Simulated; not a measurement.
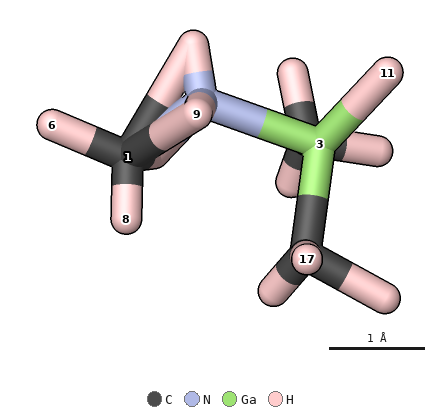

Fig. 1: The input geometry (stick view, seen at a tilt; atoms are numbered from 1 in the order of the input). Sticks mark near contacts. Bond lengths as drawn: C–Ga 1.22 to 1.33 Å, C–H 0.55 to 1.37 Å, C–N 1.00 Å, Ga–H 1.13 Å, Ga–N 1.33 Å and H–N 0.60 to 1.21 Å.

## C3H12GaN: single-point calculation

System: C3H12GaN.
Method: RKS CAM-B3LYP-d3bj/x2c-TZVPPall.

Some settings of this run were made unusual or wrong on purpose. The geometry was changed on purpose from one at this level: PBE0-D4/def2-TZVP.

### Input
```yaml
crystal:
  periodic: [false, false, false]
  atoms:
    - {symbol: C, position_ang: [0.407048, 1.006025, -0.755501]}
    - {symbol: N, position_ang: [0.788497, 0.494443, 0.019403]}
    - {symbol: Ga, position_ang: [0.051213, -0.409724, 0.657282]}
    - {symbol: C, position_ang: [0.062423, -1.209806, -0.399266]}
    - {symbol: C, position_ang: [-1.023446, 0.159708, 0.630758]}
    - {symbol: H, position_ang: [0.928412, 1.564144, -1.168223]}
    - {symbol: H, position_ang: [0.340897, 0.319231, -1.095603]}
    - {symbol: H, position_ang: [-0.215583, 1.258494, -0.737464]}
    - {symbol: H, position_ang: [0.711123, 1.035228, 0.465103]}
    - {symbol: H, position_ang: [1.382651, 0.393866, -0.017500]}
    - {symbol: H, position_ang: [0.631022, -0.753468, 1.562907]}
    - {symbol: H, position_ang: [-0.240845, -1.881005, -0.093581]}
    - {symbol: H, position_ang: [0.765738, -1.413900, -0.569497]}
    - {symbol: H, position_ang: [-0.340993, -1.208862, -0.776908]}
    - {symbol: H, position_ang: [-1.330870, 0.251672, 0.120585]}
    - {symbol: H, position_ang: [-1.675127, -0.385835, 1.074686]}
    - {symbol: H, position_ang: [-1.035671, 0.765306, 1.289587]}
basis:
  gaussian: {orbitals: x2c-TZVPPall}
hamiltonian: {xc: {name: CAM-B3LYP}, dispersion: d3bj, pseudopotentials: {relativity: scalar}}
scf: {lower_state_search: full}
```

Run as:
```bash
dft run in.yaml --threads 8 --pin off --events-out ev --progress --plain --max-ram 18278MiB
```

### What the program printed
```
Functional definition: CAM-B3LYP
  name "CAM-B3LYP"
  cite "Yanai, Tew & Handy, Chem. Phys. Lett. 393, 51 (2004) doi:10.1016/j.cplett.2004.06.011"
  cite "Iikura, Tsuneda, Yanai & Hirao, J. Chem. Phys. 115, 3540 (2001) doi:10.1063/1.1383587"
  cite "Becke, Phys. Rev. A 38, 3098 (1988) doi:10.1103/PhysRevA.38.3098"
  cite "Lee, Yang & Parr, Phys. Rev. B 37, 785 (1988) doi:10.1103/PhysRevB.37.785"
  cite "Vosko, Wilk & Nusair, Can. J. Phys. 58, 1200 (1980) doi:10.1139/p80-159"
  parameter alpha = 0.19
  parameter beta = 0.46
  parameter omega = 0.33/bohr
  parameter ac = 0.81
  # Exact exchange under (alpha + beta erf(omega r))/r, Becke's under what is left of 1/r.
  exchange = (1 - alpha - beta)*b88_x + beta*b88_x_sr(omega) + alpha*exact_x + beta*exact_x_lr(omega)
  correlation = (1 - ac)*vwn5_c + ac*lyp_c
1803 factors; their error is unknown
483 factors; integrals over basis functions are off by at most 2.6e-6 eV
mean field evaluation 1: about -57529.9713 eV, gradient 1.7e2 eV
mean field evaluation 2: about -57470.4780 eV, gradient 2.2e2 eV
mean field evaluation 4: about -57575.0794 eV, gradient 2.7e1 eV
mean field evaluation 8: about -57575.6736 eV, gradient 1.2e-1 eV
mean field evaluation 16: about -57575.8262 eV, gradient 2.8e-4 eV
mean field -57575.82617808 eV, -2115.8725857478 hartree, gradient 5.2e-5 eV, S^2 0.000000; 0 other end points of the search recorded, 0 dependent functions left out
reference -57575.82630661 eV, -2115.8725904712 hartree; 34, 34 occupied and 306, 306 virtual orbitals, 1803 factors
Total energy: -57576.19388826 eV, -2115.8860988478 hartree
Relativity: scalar
```

### What the run reported

| quantity | value |
| --- | --- |
| outcome | converged |
| total energy | −57576.1939 eV |
| mean-field energy | −57575.8263 eV |
| dispersion energy | −0.3676 eV |
| SCF solution under orbital rotations | stable |
| hardware | 8 threads of Arm Neoverse V2, 23 GiB of memory available, shared host |
| wall time | 4.9 s (CPU time 33 s) |
| peak memory | 1.2 GiB |

The input was spoiled on purpose: squeeze. The run converged all the same; its numbers are those of the faulty input and shouldn't be used.
